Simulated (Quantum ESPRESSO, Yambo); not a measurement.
Related calculations, starting from MoS2 (P6_3/mmc).

The database entry behind the starting cell differs from later determinations by our own check (about 0.3 % long), so it need not match the best structure at ambient conditions.

It takes space group P6_3/mmc (No. 194, hexagonal). Conventional cell: a = 3.169 Å, b = 3.169 Å, c = 12.324 Å, α = 90.00°, β = 90.00°, γ = 120.00°. Nearest to Mo lie 6 S at 2.41 Å. S has 3 Mo at 2.41 Å nearest. Farther neighbours and most contacts between anions are not listed.

```
Mo S
1.0
     3.16900    0.00000    0.00000
    -1.58450    2.74443    0.00000
     0.00000    0.00000   12.32400
Mo S
2 4
Direct
  0.33333 0.66667 0.25000
  0.66667 0.33333 0.75000
  0.33333 0.66667 0.62300
  0.66667 0.33333 0.12300
  0.33333 0.66667 0.87700
  0.66667 0.33333 0.37700
```

The cell and positions come from the Crystallography Open Database and are kept as given unless a step says otherwise.

Gaps on the mesh. One mesh (6×6×2), Godby-Needs plasmon pole, 184 bands in every cell; hydrostatic strain per length. Fractional positions are the same in all cells, though this structure has free coordinates, so these are clamped-ion slopes. Program: Yambo 5.3.0.

| run | strain (%) | PBE gap (eV) | G0W0 gap (eV) |
| --- | --- | --- | --- |
| -2 % | -2 | 0.836 | 1.197 |
| +0 % | 0 | 0.889 | 1.244 |
| +1 % | 1 | 0.909 | 1.261 |
| +2 % | 2 | 0.924 | 1.273 |

**Question.** Fit the last column against the strain by a parabola and predict the withheld run, -1 % (strain = -1). How good is the prediction?

A parabola y = a + b x + c x² by least squares on 4 rows; the slopes between neighbouring rows, +0.0235, +0.0169 and +0.0122 eV per %, show how far the series bends.

G0W0: 1.244 +0.01903 x −0.0023 x² eV, with an r.m.s. residual of 0.000 eV. It predicts 1.223 eV; the run gave 1.224 eV, a miss of +0.001 eV, 1 % of the range of the series. The prediction is good.

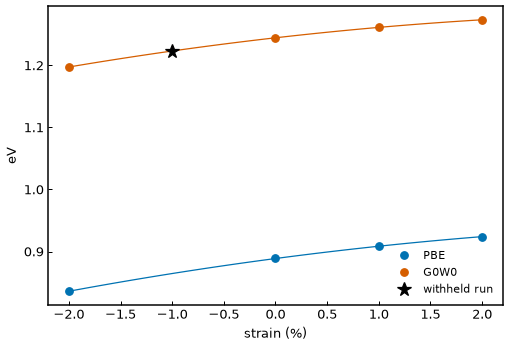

The fit and the withheld run.

At zero strain the slopes are +22 (PBE) and +19 (G0W0) meV per %. A change of 1 % in length is 3 % in volume, so the volume deformation potential of this gap is 0.63 eV in G0W0.

Limits: not at the basis limit; no spin-orbit coupling; coarse k mesh.

Measured cost of this study's runs, whether or not they are used above (PBE, MoS2, 6 atoms, k-mesh 6×6×2, cutoff 72 Ry), on shared hosts:

| program | run | bands | hardware | runs | wall time |
| --- | --- | --- | --- | --- | --- |
| Quantum ESPRESSO's pw.x | SCF | – | 8 MPI ranks of Arm Neoverse V2 | 5 | 11 to 15 s each |
| Quantum ESPRESSO's pw.x | states at fixed density | 184 | 8 MPI ranks of Arm Neoverse V2 | 5 | 28 to 39 s each |

Each time is that of one step. Some steps read the files of earlier runs, which need not all be listed here.

[Paths, hosts, dates, memory and timing lines, banners, echoed tables and standing remarks are left out of the program output.]

[Logs are printed without paths, hosts, clocks, repeated set-up lines and the standing remarks that a program may print on its own settings, such as how far it seeks lower states.]

[Runs of the session that timed out or met a known fault of the program may be left out.]

[Hosts, paths, dates, database ids (printed as entryN), source tags and the programs' standing remarks are cut or masked in the printed files.]

[This study's Quantum ESPRESSO runs used version 7.5.]
